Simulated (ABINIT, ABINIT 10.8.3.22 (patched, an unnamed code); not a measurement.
**Quasiparticle gap of Li2HN (R3m) in ABINIT**

How does a plane-wave GW calculation on Li2HN (R3m) run from the first input to the gap?

Calculated with ABINIT 10.8.3.22 (patched build); PBEsol and many-body steps on it, plane waves.

## Step 1: Starting point

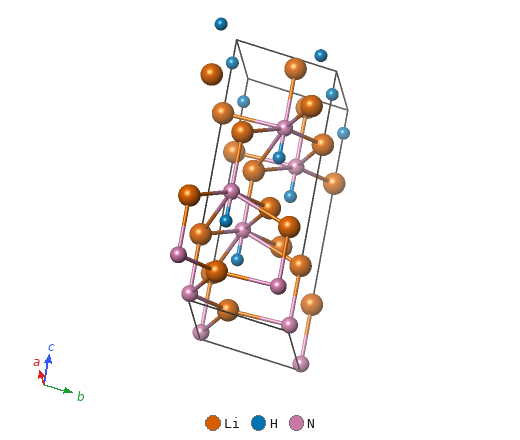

The cell as given, from a free direction (lithium orange, hydrogen blue, nitrogen pink). 2×1×1 cells are drawn. This picture shows the conventional cell, with its axes. Bonds to atoms that aren't drawn are left out. Some periodic images of atoms are drawn too.

The cell and positions are those that the Materials Project relaxed with its own functionals (PBE, PBE+U or r2SCAN), kept fixed.

## Step 2: Ground state

This step: ABINIT 10.8.3.22 (patched build); DFT, PBEsol, plane waves, norm-conserving pseudopotentials.

The ground-state density comes first.

Contents of run.abi:

```
acell 3*1.0 Angstrom
rprim 
  1.801550854310 1.040125870694 3.032341226900
  -1.801550854310 1.040125870694 3.032341226900
  0.000000000000 -2.080251741389 3.032341226900
ntypat 3
znucl 3 1 7
natom 4
typat 1 1 2 3
xred 
  0.282210000000 0.282210000000 0.282210000000
  0.747246000000 0.747246000000 0.747246000000
  0.088517000000 0.088517000000 0.088517000000
  0.975026000000 0.975026000000 0.975026000000
pp_dirpath "pseudos"
pseudos "Li.upf, H.upf, N.upf"
ecut 36
ngkpt 8 8 8
nshiftk 1
shiftk 0 0 0
kptopt 1
chksymbreak 0
nband 12
occopt 1
tolvrs 1e-10
nstep 60
prtwf 0
optforces 0
optstress 0
indata_prefix "in"
outdata_prefix "out"
tmpdata_prefix "tmp"
```

The run is started by

```sh
> abinit run.abi > log
```

Numbers of over 12 decimals in the logs are rounded to 6 here.

The log of the run:

```text
.Version 10.8.3.22 of ABINIT. v10.8.2 released Aug 2026.

 Symmetries : space group R3 m (#160); Bravais hR (rhombohedral)
================================================================================
 Values of the parameters that define the memory need of the present run
     intxc =       0    ionmov =       0      iscf =       7    lmnmax =       4
     lnmax =       4     mgfft =      40  mpssoang =       2    mqgrid =    3001
     natom =       4  nloc_mem =       1    nspden =       1   nspinor =       1
    nsppol =       1      nsym =       6    n1xccc =    2501    ntypat =       3
    occopt =       1   xclevel =       2
-    mband =          12        mffmem =           1         mkmem =          65
       mpw =        2393          nfft =       64000          nkpt =          65
================================================================================
  Rough estimation (10% accuracy) of disk space for files :
================================================================================

--------------------------------------------------------------------------------
------------- Echo of variables that govern the present computation ------------
--------------------------------------------------------------------------------
 -outvars: echo values of preprocessed input variables --------
            acell      1.8897261259E+00  1.8897261259E+00  1.8897261259E+00 Bohr

      chksymbreak           0
             ecut      3.60000000E+01 Hartree
-          fftalg         112

              ixc     -116133
              kpt      0.00000000E+00  0.00000000E+00  0.00000000E+00
                       1.25000000E-01  0.00000000E+00  0.00000000E+00
                       2.50000000E-01  0.00000000E+00  0.00000000E+00
                       3.75000000E-01  0.00000000E+00  0.00000000E+00
                       5.00000000E-01  0.00000000E+00  0.00000000E+00
                       1.25000000E-01  1.25000000E-01  0.00000000E+00
                       2.50000000E-01  1.25000000E-01  0.00000000E+00
                       3.75000000E-01  1.25000000E-01  0.00000000E+00
                       5.00000000E-01  1.25000000E-01  0.00000000E+00
   [... 39 further rows ...]
                       5.00000000E-01  2.50000000E-01  2.50000000E-01
                      -3.75000000E-01  2.50000000E-01  2.50000000E-01
                       outvar_i_n : Printing only first  50 k-points.
         kptrlatt        8    0    0      0    8    0      0    0    8
          kptrlen      5.44710035E+01
P           mkmem          65
            natom           4
            nband          12
            ngfft          40      40      40
             nkpt          65
            nstep          60
             nsym           6
           ntypat           3
              occ      2.000000  2.000000  2.000000  2.000000  2.000000  2.000000
                       0.000000  0.000000  0.000000  0.000000  0.000000  0.000000
        optforces           0
        optstress           0
            prtwf           0
            rprim      1.8015508543E+00  1.0401258707E+00  3.0323412269E+00
[...]
spgroup         160

           tolvrs      1.00000000E-10

             xred      2.8221000000E-01  2.8221000000E-01  2.8221000000E-01
[...]
znucl        3.00000    1.00000    7.00000

================================================================================

 chkinp: Checking input parameters for consistency.

================================================================================
== DATASET  1 ==================================================================
-   mpi_nproc: 1, omp_nthreads: -1 (-1 if OMP is not activated)

--- !DatasetInfo
iteration_state: {dtset: 1, }
dimensions: {natom: 4, nkpt: 65, mband: 12, nsppol: 1, nspinor: 1, nspden: 1, mpw: 2393, }
cutoff_energies: {ecut:  36.0, pawecutdg:  -1.0, }
electrons: {nelect:   1.20000000E+01, charge:   0.00000000E+00, occopt:   1.00000000E+00, tsmear:   1.00000000E-02, }

 Real(R)+Recip(G) space primitive vectors, cartesian coordinates (Bohr,Bohr^-1):
 R(1)=  3.4044377  1.9655530  5.7302944  G(1)=  0.1468671  0.0847938  0.0581704
 R(2)= -3.4044377  1.9655530  5.7302944  G(2)= -0.1468671  0.0847938  0.0581704
 R(3)=  0.0000000 -3.9311061  5.7302944  G(3)=  0.0000000 -0.1695876  0.0581704
 Unit cell volume ucvol=  2.3006913E+02 bohr^3
 Angles (23,13,12)=  5.86694919E+01  5.86694919E+01  5.86694919E+01 degrees

 getcut: wavevector=  0.0000  0.0000  0.0000  ngfft=  40  40  40
         ecut(hartree)=     36.000   => boxcut(ratio)=   2.13203

--- Pseudopotential description ------------------------------------------------
- Li Generated using ONCVPSP code by D. R. Hamann
-  3.00000   3.00000  180301                  znucl, zion, pspdat
12 -116133 1 -1 1944                          pspcod,pspxc,lmax,lloc,mmax
     nproj     2     2
  pspatm : epsatm=    2.60875052
         --- l  ekb(1:nproj) -->
[...]
pspatm: atomic psp has been read  and splines computed

- H Generated using ONCVPSP code by D. R. Hamann
-  1.00000   1.00000  180301                  znucl, zion, pspdat
12 -116133 1 -1 1180                          pspcod,pspxc,lmax,lloc,mmax
     nproj     2     1
  pspatm : epsatm=    0.35585368
         --- l  ekb(1:nproj) -->
[...]
1   -0.494138
 pspatm: atomic psp has been read  and splines computed

- N Generated using ONCVPSP code by D. R. Hamann
-  7.00000   5.00000  180301                  znucl, zion, pspdat
12 -116133 1 -1 1058                          pspcod,pspxc,lmax,lloc,mmax
     nproj     2     2
  pspatm : epsatm=    5.26508482
         --- l  ekb(1:nproj) -->
[...]
pspatm: atomic psp has been read  and splines computed

   1.30061274E+02                                ecore*ucvol(ha*bohr**3)
--------------------------------------------------------------------------------

_setup2: Arith. and geom. avg. npw (full set) are    2373.357    2373.347

================================================================================

--- !BeginCycle
iteration_state: {dtset: 1, }
solver: {iscf: 7, nstep: 60, nline: 4, wfoptalg: 0, }
tolerances: {tolvrs: 1.00E-10, }

     iter   Etot(hartree)      deltaE(h)  residm     vres2
 ETOT  1  -25.102022312155    -2.510E+01 5.500E-02 8.992E+02
 ETOT  2  -25.078403084592     2.362E-02 2.980E-03 9.647E+02
 ETOT  3  -25.284138175187    -2.057E-01 4.647E-03 1.137E+01
 ETOT  4  -25.285714979865    -1.577E-03 9.943E-04 9.226E-01
 ETOT  5  -25.285761726558    -4.675E-05 6.713E-04 8.695E-02
 ETOT  6  -25.285776781121    -1.505E-05 6.714E-04 4.955E-03
 ETOT  7  -25.285777146384    -3.653E-07 1.797E-04 6.186E-05
 ETOT  8  -25.285777150023    -3.639E-09 3.333E-04 5.290E-06
 ETOT  9  -25.285777150800    -7.770E-10 6.643E-05 3.814E-07
 ETOT 10  -25.285777150877    -7.697E-11 1.210E-04 1.396E-08
 ETOT 11  -25.285777150880    -2.824E-12 2.156E-05 4.983E-11

 At SCF step   11       vres2   =  4.98E-11 < tolvrs=  1.00E-10 =>converged.

--- !ResultsGS
iteration_state: {dtset: 1, }
comment   : Summary of ground state results
lattice_vectors:
- [  3.4044377,   1.9655530,   5.7302944, ]
- [ -3.4044377,   1.9655530,   5.7302944, ]
- [  0.0000000,  -3.9311061,   5.7302944, ]
lattice_lengths: [   6.94909,    6.94909,    6.94909, ]
lattice_angles: [ 58.669,  58.669,  58.669, ] # degrees, (23, 13, 12)
lattice_volume:   2.3006913E+02
convergence: {deltae: -2.824E-12, res2:  4.983E-11, residm:  2.156E-05, diffor:  0.000E+00, }
etotal    :  -2.52857772E+01
entropy   :   0.00000000E+00
fermie    :   4.93996043E-02
cartesian_stress_tensor: null
pressure_GPa: null
xred      :
- [  2.8221E-01,   2.8221E-01,   2.8221E-01, Li]
- [  7.4725E-01,   7.4725E-01,   7.4725E-01, Li]
- [  8.8517E-02,   8.8517E-02,   8.8517E-02,  H]
- [  9.7503E-01,   9.7503E-01,   9.7503E-01,  N]
cartesian_forces: null
force_length_stats: {min: null, max: null, mean: null, }

 Integrated electronic density in atomic spheres:
 ------------------------------------------------
 Atom  Sphere_radius  Integrated_density
[...]
4        2.00000          5.19233334
================================================================================

 ----iterations are completed or convergence reached----

 Mean square residual over all n,k,spin=   62.608E-09; max=  21.556E-06
 reduced coordinates (array xred) for    4 atoms
       0.282210000000      0.282210000000      0.282210000000
       0.747246000000      0.747246000000      0.747246000000
       0.088517000000      0.088517000000      0.088517000000
       0.975026000000      0.975026000000      0.975026000000
 rms dE/dt=  0.0000E+00; max dE/dt=  0.0000E+00; dE/dt below (all hartree)
    1       0.000000000000      0.000000000000      0.000000000000
    2       0.000000000000      0.000000000000      0.000000000000
    3       0.000000000000      0.000000000000      0.000000000000
    4       0.000000000000      0.000000000000      0.000000000000

 cartesian coordinates (angstrom) at end:
    1      0.000000    -2.8e-13     2.567271
    2     -0.000000    -7.5e-13     6.797715
    3      0.000000    -9e-14     0.805241
    4     -0.000000    -9.7e-13     8.869835
 length scales=  1.889726125908  1.889726125908  1.889726125908 bohr
              =  1.000000000000  1.000000000000  1.000000000000 angstroms
 prteigrs : about to open file out_EIG
 Fermi (or HOMO) energy (hartree) =   0.04940   Average Vxc (hartree)=  -0.33465
 Eigenvalues (hartree) for nkpt=  65  k points:
 kpt#   1, nband= 12, wtk=  0.00195, kpt=  0.0000  0.0000  0.0000 (reduced coord)
  -1.57185   -1.55320   -0.46942   -0.07302    0.04940    0.04940    0.13791    0.29872
   0.35912    0.35912    0.52063    0.58293
 prteigrs : prtvol=0 or 1, do not print more k-points.

--- !EnergyTerms
iteration_state     : {dtset: 1, }
comment             : Components of total free energy in Hartree
kinetic             :  1.80415172424608E+01
hartree             :  6.12271221191464E+00
xc                  : -6.69942451106868E+00
Ewald energy        : -1.37921341827783E+01
psp_core            :  5.65313891782687E-01
local_psp           : -1.93961025972039E+01
non_local_psp       : -1.01276592059870E+01
total_energy        : -2.52857771508797E+01
total_energy_eV     : -6.88061048582390E+02
band_energy         : -7.38486089977383E+00

== END DATASET(S) ==============================================================
================================================================================

 -outvars: echo values of variables after computation  --------
           etotal     -2.5285777151E+01
            nband          12
             nkpt          65
          spgroup         160
 [... the other variables as echoed above ...]

 Calculation completed.
```

Elapsed: 50 s, on 1 MPI rank of Intel Xeon Platinum 8559C (Emerald Rapids), shared host; peak memory 0.1 GiB.

This step gave:

```yaml
total_energy: -688.0610 eV
gap: 2.408 eV
k_of_the_valence_top: 0, 0, 0
k_of_the_conduction_bottom: 0, 0, 0
least_direct_gap: 2.408 eV
```

The gap is direct, at Γ.

(Part 1 of 3 ends here.)

[Paths, hosts, dates, memory and timing lines, banners, echoed tables and standing remarks are left out of the program output.]

[Logs are printed without paths, hosts, clocks, repeated set-up lines and the standing remarks that a program may print on its own settings, such as how far it seeks lower states.]

[Runs of the session that timed out or met a known fault of the program may be left out.]

[Hosts, paths, dates, database ids (printed as entryN), source tags and the programs' standing remarks are cut or masked in the printed files.]

[G0W0 gaps are taken among the corrected bands and points alone; a level outside them can change the order at an edge.]

[Where the unnamed code stands beside ABINIT at settings called matched, ABINIT's density can come from a denser mesh and the files from another edition; pairs whose starting gaps differed by over 0.03 eV were left out, so agreement reads better than it is.]
